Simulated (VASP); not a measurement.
# The crystal structure of Tl

Tl, cubic, space group Im3̄m (No. 229); a = 3.911 Å. This is the relaxed structure, by r²SCAN in VASP.

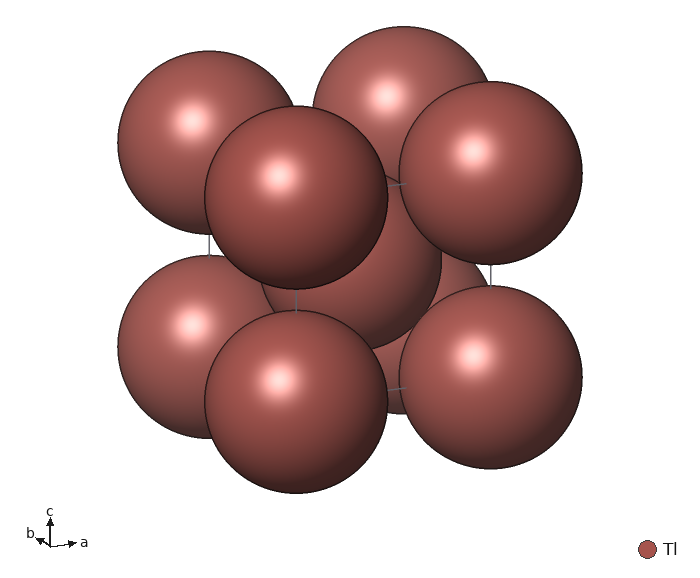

Balls are drawn so that nearest neighbours touch.

Each Tl has eight Tl neighbours, 3.39 Å away, at the corners of a regular cube. Six more follow at 3.91 Å.

The conventional cell holds 2 formula units in 59.8 Å³, which makes a density of 11.35 g/cm³. The relaxed cell's volume is 2.2 % larger than the measured one.

Cost of the run (VASP, whole script (driven by ASE), r2SCAN, Tl, 1 atom, k-mesh 14×14×14, cutoff 400 eV): 97 s of wall time on 2 MPI ranks of AMD EPYC 7R43 (Zen 3), shared host.
